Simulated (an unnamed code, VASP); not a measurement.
## Cross-check of ZnO (zincite) between VASP and the unnamed code

Wanted: the spread between two codes on one cell, functional and k mesh. The cell comes out of the VASP series on this material, whose earlier steps may have relaxed, scaled or displaced it; both programs get it as it stands.

Main program and level: unnamed code; plane waves, with VASP 6.6.1 beside it; relaxation of cell and atoms at LDA.

## (1) Starting point

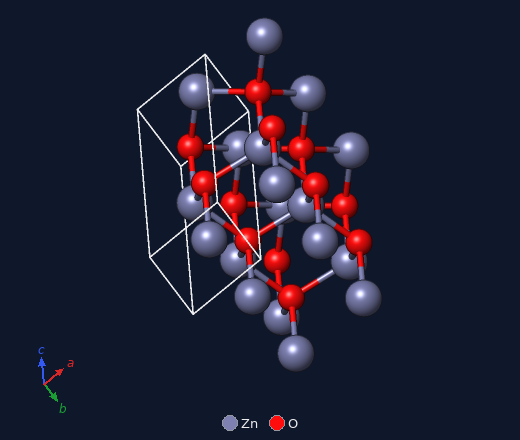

The cell as given, from a free direction (zinc blue, oxygen red). 2×3×1 cells are drawn. Some periodic images of atoms are drawn too.

## (2) VASP: relaxation of cell and atoms, LDA

The relaxed volume is the usual yardstick between codes: its relative difference is about their pressure difference at one cell divided by the bulk modulus.

Lines of VASP's logs that name or quote its potential files are left out.

INCAR reads:

```
SYSTEM = ZnO
PREC = Accurate
ENCUT = 560
EDIFF = 1E-07
NELM = 100
ISMEAR = 0
SIGMA = 0.03
LREAL = .FALSE.
ALGO = Normal
GGA = CA
NBANDS = 24
LORBIT = 11
LWAVE = .FALSE.
LCHARG = .FALSE.
KPAR = 8
IBRION = 2
NSW = 50
ISIF = 3
EDIFFG = -0.002
```

POSCAR reads:

```
ZnO
1.0
    3.1945153184      0.0000000000      0.0000000000
   -1.5972576592      2.7665314185      0.0000000000
    0.0000000000      0.0000000000      5.1638178520
Zn O
2 2
Direct
    0.6666666667      0.3333333333      0.0002959834
    0.3333333333      0.6666666667      0.5002959834
    0.3333333333      0.6666666667      0.8787140166
    0.6666666667      0.3333333333      0.3787140166
```

KPOINTS reads:

```
Automatic mesh
0
Gamma
9 9 4
0 0 0
```

PAW data sets: Zn and O (LDA family, release 64).

Launch:

```
$ mpirun -np 8 vasp_std
```

Numbers of over 12 decimals in the logs are rounded to 6 here.

Log:

```text
[banner, memory and clock lines left out]
running    8 mpi-ranks, on    1 nodes
 distrk:  each k-point on    1 cores,    8 groups
 distr:  one band on    1 cores,    1 groups

 POSCAR found type information on POSCAR ZnO
 POSCAR found :  2 types and       4 ions
|                                                                             |
|           W    W    AA    RRRRR   N    N  II  N    N   GGGG   !!!           |
|           W    W   A  A   R    R  NN   N  II  NN   N  G    G  !!!           |
|           W    W  A    A  R    R  N N  N  II  N N  N  G       !!!           |
|           W WW W  AAAAAA  RRRRR   N  N N  II  N  N N  G  GGG   !            |
|           WW  WW  A    A  R   R   N   NN  II  N   NN  G    G                |
|           W    W  A    A  R    R  N    N  II  N    N   GGGG   !!!           |
|                                                                             |
|     For optimal performance we recommend to set                             |
|       NCORE = 2 up to number-of-cores-per-socket                            |
|     NCORE specifies how many cores store one orbital (NPAR=cpu/NCORE).      |
|     This setting can greatly improve the performance of VASP for DFT.       |
|     The default, NCORE=1 might be grossly inefficient on modern             |
|     multi-core architectures or massively parallel machines. Do your        |
|     Unfortunately you need to use the default for GW and RPA                |
|     calculations (for HF NCORE is supported but not extensively tested      |
|     yet).                                                                   |
|                                                                             |

 LDA part: xc-table for (Slater(with rela. corr.)+CA(PZ))
 , standard interpolation
 POSCAR, INCAR and KPOINTS ok, starting setup
 FFT: planning ... GRIDC
 FFT: planning ... GRID_SOFT
 FFT: planning ... GRID
 WAVECAR not read
 entering main loop
       N       E                     dE             d eps       ncg     rms          rms(c)
DAV:   1     0.291607556157E+03    0.29161E+03   -0.19386E+04  1744   0.231E+03
DAV:   2     0.428480500406E+01   -0.28732E+03   -0.27339E+03  1912   0.445E+02
DAV:   3    -0.237866127329E+02   -0.28071E+02   -0.27858E+02  1968   0.144E+02
DAV:   4    -0.242312937445E+02   -0.44468E+00   -0.44446E+00  1944   0.190E+01
DAV:   5    -0.242340613669E+02   -0.27676E-02   -0.27676E-02  2000   0.145E+00    0.154E+01
DAV:   6    -0.210842103760E+02    0.31499E+01   -0.82687E+00  2944   0.659E+01    0.990E+00
DAV:   7    -0.212215061577E+02   -0.13730E+00   -0.25182E+00  1800   0.176E+01    0.578E+00
DAV:   8    -0.212111276991E+02    0.10378E-01   -0.65694E-01  2320   0.757E+00    0.169E+00
DAV:   9    -0.211576809655E+02    0.53447E-01   -0.12819E-01  2616   0.712E+00    0.333E-01
DAV:  10    -0.211600781714E+02   -0.23972E-02   -0.40947E-02  1728   0.146E+00    0.104E-01
DAV:  11    -0.211599751092E+02    0.10306E-03   -0.65883E-04  2056   0.232E-01    0.225E-02
DAV:  12    -0.211599781451E+02   -0.30359E-05   -0.43504E-05  1968   0.169E-01    0.929E-03
DAV:  13    -0.211599799929E+02   -0.18477E-05   -0.67769E-06  2720   0.766E-02    0.123E-02
DAV:  14    -0.211599777830E+02    0.22099E-05   -0.38241E-06  2288   0.200E-02    0.328E-03
DAV:  15    -0.211599777294E+02    0.53594E-07   -0.98190E-07  1824   0.805E-03
   1 F= -.21159978E+02 E0= -.21159978E+02  d E =-.211600E+02
[...]
2 F= -.21159984E+02 E0= -.21159984E+02  d E =-.584292E-05
[...]
3 F= -.21159986E+02 E0= -.21159986E+02  d E =-.826995E-05
 curvature:  -0.28 expect dE=-0.633E-06 dE for cont linesearch -0.554E-06
 ZBRENT: interpolating
 opt :   0.5141  next Energy=   -21.159987 (dE=-0.878E-05)
 bond charge predicted
       N       E                     dE             d eps       ncg     rms          rms(c)
DAV:   1    -0.211599930145E+02   -0.70343E-05   -0.99062E-05  2048   0.193E-01    0.197E-02
DAV:   2    -0.211599864882E+02    0.65264E-05   -0.23281E-05  2088   0.104E-01    0.734E-03
DAV:   3    -0.211599858801E+02    0.60810E-06   -0.35802E-07  1896   0.148E-02    0.409E-03
DAV:   4    -0.211599856162E+02    0.26388E-06   -0.11567E-07  1104   0.825E-03    0.252E-04
DAV:   5    -0.211599856327E+02   -0.16526E-07   -0.18157E-07   960   0.574E-03
   4 F= -.21159986E+02 E0= -.21159986E+02  d E =-.790331E-05
 curvature:  -0.26 expect dE=-0.673E-07 dE for cont linesearch -0.170E-07
 trial: gam= 0.00000 g(F)=  0.141E-09 g(S)=  0.262E-06 ort =-0.126E-05 (trialstep = 0.903E+00)
 search vector abs. value=  0.262E-06
 reached required accuracy - stopping structural energy minimisation
```

OUTCAR, selected parts (step 2):

```text
ion  position               nearest neighbor table
   1  0.667  0.333  0.000-   3 1.95   3 1.95   3 1.95   4 1.95
   2  0.333  0.667  0.500-   4 1.95   4 1.95   4 1.95   3 1.95
   3  0.333  0.667  0.879-   1 1.95   1 1.95   1 1.95   2 1.95
   4  0.667  0.333  0.379-   2 1.95   2 1.95   2 1.95   1 1.95

  LATTYP: Found a hexagonal cell.
 ALAT       =     3.1945153184
 C/A-ratio  =     1.6164636376

 Subroutine GETGRP returns: Found 12 space group operations
 (whereof  6 operations were pure point group operations)

The static configuration has the point symmetry C_3v.
 The point group associated with its full space group is C_6v.

 Found     36 irreducible k-points:

   k-points           NKPTS =     36   k-points in BZ     NKDIM =     36   number of bands    NBANDS=     24

   dimension x,y,z NGX =    28 NGY =   28 NGZ =   40
   dimension x,y,z NGXF=    56 NGYF=   56 NGZF=   80

   ENCUT  =  560.0 eV  41.16 Ry    6.42 a.u.   6.16  6.16  9.96*2*pi/ulx,y,z

   NELECT =      36.0000    total number of electrons

 k-points in reciprocal lattice and weights: Automatic mesh
   0.00000000  0.00000000  0.00000000       0.003
   0.11111111  0.00000000  0.00000000       0.019
   0.22222222  0.00000000  0.00000000       0.019
   0.33333333  0.00000000  0.00000000       0.019
   0.44444444  0.00000000  0.00000000       0.019
   0.11111111  0.11111111  0.00000000       0.019
   0.22222222  0.11111111  0.00000000       0.037
   0.33333333  0.11111111  0.00000000       0.037
   0.44444444  0.11111111  0.00000000       0.019
[...]
0.33333333  0.22222222  0.50000000       0.037
   0.33333333  0.33333333  0.50000000       0.006

 average (electrostatic) potential at core
       1 -36.7400       2 -36.7400       3 -74.0808       4 -74.0808

 E-fermi :   1.4257

 k-point     1 :       0.0000    0.0000    0.0000
  band No.  band energies     occupation
    ...
     14       0.4260      2.00000
     15       0.4260      2.00000
     16       1.1766      2.00000
     17       1.2787      2.00000
     18       1.2787      2.00000
     19       2.0765      0.00000
     20       6.5461      0.00000
     21       9.4571      0.00000
     22      14.2073      0.00000
     23      14.2073      0.00000
    ...

 k-point     2 :       0.1111    0.0000    0.0000
  band No.  band energies     occupation
    ...
     14      -0.0408      2.00000
     15       0.2511      2.00000
     16       0.5751      2.00000
     17       1.0895      2.00000
     18       1.1850      2.00000
     19       2.9395      0.00000
     20       7.0691      0.00000
     21       9.4417      0.00000
     22      12.9894      0.00000
     23      14.3351      0.00000
    ...

 k-point     3 :       0.2222    0.0000    0.0000
  band No.  band energies     occupation
    ...
     14      -1.0811      2.00000
     15      -0.2703      2.00000
     16      -0.1911      2.00000
     17       0.8187      2.00000
     18       0.9348      2.00000
     19       4.2230      0.00000
     20       8.1600      0.00000
     21       9.3730      0.00000
     22      11.2691      0.00000
     23      13.2399      0.00000
    ...

  Total       -0.0032000     -0.0032000      0.0011100      0.0000000     -0.0000000      0.0000000
  in kB       -0.1122924     -0.1122924      0.0389522      0.0000000     -0.0000000      0.0000000
  external PRESSURE =      -0.0618775 kB  Pullay stress =       0.0000000 kB

  energy-cutoff  :      560.00
  volume of cell :       45.66
      direct lattice vectors                 reciprocal lattice vectors
     3.194949335  0.000000000  0.000000000     0.312994009  0.180707175 -0.000000000
    -1.597474668  2.766907288  0.000000000     0.000000000  0.361414350 -0.000000000
     0.000000000  0.000000000  5.164839099     0.000000000 -0.000000000  0.193616874

 POSITION                                       TOTAL-FORCE (eV/Angst)
 -----------------------------------------------------------------------------------
      1.59747      0.92230      0.00150        -0.000000     -0.000000     -0.000027
     -0.00000      1.84460      2.58392        -0.000000      0.000000     -0.000027
     -0.00000      1.84460      4.53844         0.000000     -0.000000      0.000027
      1.59747      0.92230      1.95602        -0.000000      0.000000      0.000027
 -----------------------------------------------------------------------------------
    total drift:                               -0.000000     -0.000000     -0.000146

  FREE ENERGIE OF THE ION-ELECTRON SYSTEM (eV)
  ---------------------------------------------------
  free  energy   TOTEN  =       -21.1599856327 eV

  energy  without entropy=      -21.1599856327  energy(sigma->0) =      -21.15998563

 reached required accuracy - stopping structural energy minimisation

 total charge
# of ion       s       p       d       tot
------------------------------------------
    1        0.479   0.539   9.917  10.935
    2        0.479   0.539   9.917  10.935
    3        1.534   3.460   0.000   4.993
    4        1.534   3.460   0.000   4.993
--------------------------------------------------
tot          4.026   7.996  19.834  31.857

[... 3 further parts left out ...]
```

## (3) the unnamed code: relaxation of cell and atoms, LDA

The unnamed code runs on its default PAW (the set named soft_2) files.

The same cell, functional (in two slightly different forms), mesh and smearing now go to the unnamed code, which takes its cutoff from its data sets.

input.yaml reads:

```yaml
crystal:
  lattice:
    - [3.1945153184, 0.0, 0.0]
    - [-1.5972576592, 2.7665314185, 0.0]
    - [0.0, 0.0, 5.163817852]
  atoms:
    - { symbol: Zn, position: [0.6666666667, 0.3333333333, 0.0002959834] }
    - { symbol: Zn, position: [0.3333333333, 0.6666666667, 0.5002959834] }
    - { symbol: O, position: [0.3333333333, 0.6666666667, 0.8787140166] }
    - { symbol: O, position: [0.6666666667, 0.3333333333, 0.3787140166] }
hamiltonian:
  xc: lda
  pseudopotentials: { kind: paw }
kpoints:
  mp_grid: { grid: [9, 9, 4] }
scf:
  occupations: { method: gaussian, width: 0.03 }
relax:
  f_tol: 0.01
  max_steps: 60
  cell: { stress_tol: 0.05 }
output:
  forces: true
  stress: true
```

Launch:

```
$ dft run input.yaml --threads 4 --pin off --max-ram 9216MiB --backend cpu --events-out ev --progress --plain --runs-dir out
```

Log:

```text
Engine: dft, aarch64-unknown-linux-gnu
Pseudopotentials: kind: paw
Pseudopotential: Zn, paw, valence charge 12, recommended cutoff 420 eV (normal), Zn.paw
Pseudopotential: O, paw, valence charge 6, recommended cutoff 420 eV (normal), O.paw
Functional definition: SPW92
  exchange = slater_x
  correlation = pw_c
Crystal: 4 atoms, lattice volume = 45.636 Å³
Basis set: ecut = 420 eV, 917 PW (Γ)
Bands: 22, of which v1, the nominal top of the filled ones, is band 18 counted from 1 (17 counted from 0)
Symmetry: 12 space group operations
Space group: P63mc (ITA 186), of the structure as read, at distance tolerance 3.6e-5 Å
k-points: 36 of 324 (time reversal used)
Non-local potential: Zn, projectors of the file, l = 0: 2, l = 1: 2, l = 2: 3, l = 3: 1
Non-local potential: O, projectors of the file, l = 0: 2, l = 1: 2, l = 2: 1
PAW form: soft (Blöchl's): semilocal exchange-correlation on the pseudo side does not see the compensation charge
PAW frozen core: Zn, regenerated for the run's functional, and the local potential with it (the file was generated under x = pbe(κ = 0.804, μ = 0.219515), c = pbe(β = 0.066725))
PAW frozen core: O, regenerated for the run's functional, and the local potential with it (the file was generated under x = pbe(κ = 0.804, μ = 0.219515), c = pbe(β = 0.066725))
PAW one-centre angular grid: Zn, 590 points (default); XC on 64 Gauss nodes
PAW one-centre angular grid: O, 110 points (default); XC on 64 Gauss nodes
Initial density: superposition of atomic densities (neutral atoms: chi_scale 0, normalization atom), corrected by the library's trained network
Initial wavefunctions: pseudopotential atomic-orbital guess
Functional: x = slater, c = lda
SCF iter   1: F=—  HF=-7603.973453 eV  |F-HF|=—  |Δ(HF+E_count)|=         —  Δρ=1.85e-2  dr2=1.30e-1  ethr=1.77e-3  ⟨swp⟩=6.1  Hψ=3576  notcnv=0
preconditioner: auto → Resta (q_TF=auto, 2.623 Å⁻¹)  ε∞=7.6  [insulator: Δε(μ)=0.616 eV  Ē_g=12.798 eV  σ=0.030 eV  W_gap=1.00  n_scr=22 (ndim 8)  ℏωp=33.0 eV  f_vac=0.029  D(μ)=0.00/eV (n_scr^D=0)  ε∞_Penn≈7.6]
SCF iter   2: F=—  HF=-7603.939372 eV  |F-HF|=—  |Δ(HF+E_count)|=   3.41e-2  Δρ=3.70e-3  dr2=2.59e-3  ethr=3.62e-4  ⟨swp⟩=3.0  Hψ=1873  notcnv=0
SCF iter   3: F=—  HF=-7603.938655 eV  |F-HF|=—  |Δ(HF+E_count)|=   7.17e-4  Δρ=2.10e-3  dr2=1.11e-3  ethr=7.19e-6  ⟨swp⟩=1.0  Hψ=792  notcnv=0
SCF iter   4: F=—  HF=-7603.938376 eV  |F-HF|=—  |Δ(HF+E_count)|=   2.79e-4  Δρ=7.53e-4  dr2=1.46e-4  ethr=3.08e-6  ⟨swp⟩=2.2  Hψ=1375  notcnv=0
SCF iter   5: F=—  HF=-7603.938287 eV  |F-HF|=—  |Δ(HF+E_count)|=   8.89e-5  Δρ=1.94e-4  dr2=1.28e-5  ethr=4.06e-7  ⟨swp⟩=2.0  Hψ=1366  notcnv=0
SCF iter   6: F=—  HF=-7603.938294 eV  |F-HF|=—  |Δ(HF+E_count)|=   6.85e-6  Δρ=2.63e-5  dr2=2.33e-7  ethr=3.55e-8  ⟨swp⟩=2.9  Hψ=1481  notcnv=0
SCF iter   7: F=-7603.938294 eV  HF=-7603.938294 eV  |F-HF|=1.84e-8  |Δ(HF+E_count)|=   4.45e-8  Δρ=8.26e-6  dr2=3.07e-8  ethr=2.78e-10  ⟨swp⟩=4.4  Hψ=2985  notcnv=0
SCF 1 converged in 7 iterations: F = -7603.938294 eV  dr2 = 3.07e-8
  greatest PAW one-centre occupation: 0.987 electrons in one spin orbital (limit 2), on the Zn atom at site 1 (counted from 0), in its partial waves of l = 2
relax step   1: F+E_penalty+E_count = -7603.93829374 eV  Δ(F+E_penalty+E_count) = +0.000e0 eV  max|allowed force component| = 2.268e-3 eV/Å  Δτ_max = 0.0000 Å  P = -1.102 GPa  Ω = 45.636 Å³  (7 SCF iters, dr2 threshold 1.00e-7 eV, accepted)
[...]
relax step   2: F+E_penalty+E_count = -7603.94003727 eV  Δ(F+E_penalty+E_count) = -1.744e-3 eV  max|allowed force component| = 1.590e-3 eV/Å  Δτ_max = 0.0001 Å  P = -0.521 GPa  Ω = 45.477 Å³  energy of the carried Pulay correction = +9.362e-4 eV  (5 SCF iters, dr2 threshold 4.00e-7 eV, accepted)
[...]
relax step   3: F+E_penalty+E_count = -7603.94110419 eV  Δ(F+E_penalty+E_count) = -1.067e-3 eV  max|allowed force component| = 7.689e-5 eV/Å  Δτ_max = 0.0000 Å  P = +0.005 GPa  Ω = 45.335 Å³  energy of the carried Pulay correction = +1.773e-3 eV  (5 SCF iters, dr2 threshold 4.00e-7 eV, accepted)
[...]
relax step   4: F+E_penalty+E_count = -7603.93938049 eV  Δ(F+E_penalty+E_count) = +1.724e-3 eV  max|allowed force component| = 1.475e-4 eV/Å  Δτ_max = 0.0000 Å  P = -0.050 GPa  Ω = 45.335 Å³  stress off target by 5.32e-2 GPa  SCF on the basis re-selected at this cell (its energy is not comparable with the rows above)  (7 SCF iters)
[...]
relax step   5: F+E_penalty+E_count = -7603.93946003 eV  Δ(F+E_penalty+E_count) = -7.954e-5 eV  max|allowed force component| = 1.100e-3 eV/Å  Δτ_max = 0.0002 Å  P = -0.002 GPa  Ω = 45.322 Å³  energy of the carried Pulay correction = +7.754e-5 eV  (4 SCF iters, dr2 threshold 7.06e-9 eV, accepted)
[...]
relax step   6: F+E_penalty+E_count = -7603.93940707 eV  Δ(F+E_penalty+E_count) = +5.295e-5 eV  max|allowed force component| = 1.089e-3 eV/Å  Δτ_max = 0.0000 Å  P = -0.003 GPa  Ω = 45.322 Å³  stress off target by 5.14e-3 GPa  SCF on the basis re-selected at this cell (its energy is not comparable with the rows above)  (4 SCF iters)
basis re-selected at this cell: Δ(F+E_penalty+E_count) = +5.295e-5 eV, ΔP = -0.001 GPa vs the last step (what re-selecting the basis moved, of the pressure what is left beyond the Pulay correction that the steps carried, after the strain that the cell walked since its last selection, with what the two solves' SCF thresholds leave and, on support functions, any second-order correction that the steps lacked; it is no m [...]
SCF converged after 4 iterations
Free energy (F): -7603.939407 eV
Harris-Foulkes:  -7603.939407 eV  (|F-HF|=6.37e-12)
Internal energy: -7603.939407 eV  (E = F + TS)
E sigma→0 (E₀):  -7603.939407 eV
Fermi energy:    7.936736 eV
--- Per-component energies (eV) ---
  E_band       = 69.736282
  E_kinetic    = 612.159414
  E_local      = -3933.146778  (includes V_loc(G=0)·N_el)
  E_nonlocal   = 1344.266773
  E_hartree    = 1610.493657
  E_xc         = -414.682941
  E_vxc        = -291.891358  (∫ρ·V_xc dr)
  E_paw        = -3814.702694  (= ΣΔE_a)
  E_vpaw       = -882.643402  (= ΣTr[D̂ρ^β])
  E_aug_tail   = 0.004368  (compensation charges beyond the density's cutoff)
  E_ewald      = -3011.639333
  E_core_change = 3.308126  (= ΣΔE_core)
  E_smearing   = -0.000000  (= −TS)
  E_closure    = -0.000000  (closes the sum)
  Σ components = -7603.939407   (vs F -7603.939407, Δ=0.00e0)
--- Forces (eV/Å), atoms counted from 1 ---
  atom   1  Zn     0.00000000    -0.00000000    -0.00110700
  atom   2  Zn     0.00000000     0.00000000    -0.00110700
  atom   3  O      0.00000000    -0.00000000     0.00107146
  atom   4  O     -0.00000000     0.00000000     0.00107146
  max |Σ_I F_I| component: 7.11e-5 eV/Å
--- Stress (GPa, compression-positive) ---
       -0.005138       0.000000      -0.000000
        0.000000      -0.005138      -0.000000
       -0.000000      -0.000000       0.002350
  P = ⅓ Tr σ = -0.0026 GPa (-0.026 kbar)
--- Relaxed structure (4 steps of the walk, 4 accepted, 2 SCFs on fresh bases) ---
  F+E_penalty+E_count = -7603.93940707 eV   max|allowed force component| = 1.089e-3 eV/Å   (the final SCF, on the basis selected at the relaxed cell)
  cell:  # Å, volume = 45.3220 Å³
    - [3.186871, 2.8288538471226616e-19, 0]
    - [-1.593436, 2.759912, 0]
    - [0, 0, 5.152871]
  atoms:
    - { symbol: Zn, position: [0.666667, 0.333333, 0.000324262] }
    - { symbol: Zn, position: [0.333333, 0.666667, 0.500324] }
    - { symbol: O, position: [0.333333, 0.666667, 0.878686] }
    - { symbol: O, position: [0.666667, 0.333333, 0.378686] }
```

Wall time 6.5 s (4 threads of Arm Neoverse V1, shared host); peak memory 0.35 GiB; 23 s of CPU time.

## (4) Side by side

Known differences besides the PAW data sets themselves: the two LDA forms differ slightly; both relaxations stop at a tolerance, which leaves soft axes loose, and VASP keeps its plane-wave basis; the cutoff is 420 eV in the unnamed code and 560 eV in VASP; the unnamed code makes its cores anew for this functional, VASP keeps those of its LDA data sets; the unnamed code adds a Pulay correction to the stress that steers its cell, VASP none. Total energies have different zeros and are not compared.

Both answers:

```csv
quantity,unnamed code,VASP,difference
volume (Å³),45.32,45.66,-0.74 %
"edge a after relaxation, in the typed setting (Å)",3.187,3.195,-0.25 %
"edge c after relaxation, in the typed setting (Å)",5.153,5.165,-0.23 %
```

The walks stopped with 0.00 GPa left in the unnamed code and -0.01 GPa in VASP; each walk ends within a tolerance, so the volume difference is uncertain by about these residues over the bulk modulus, most in soft cells.

## (5) Outcome

| Property | Result |
| --- | --- |
| difference in volume (relaxation of cell and atoms, LDA) | -0.74 % |

What this shows: The difference in volume is -0.74 % (relaxation of cell and atoms, LDA), within the 1.2 % picked in this series as the mark of a large difference, as far as the stopping tolerances let one tell. Differences of this kind measure data sets and numerical settings, not the functional's error against experiment.

[Lines on the potential files, build, host, timing and source positions are cut from VASP's logs without a mark.]

[Logs are printed without paths, hosts, clocks, repeated set-up lines and the standing remarks that a program may print on its own settings, such as how far it seeks lower states.]

[Hosts, paths, dates, database ids (printed as entryN), source tags and the programs' standing remarks are cut or masked in the printed files.]
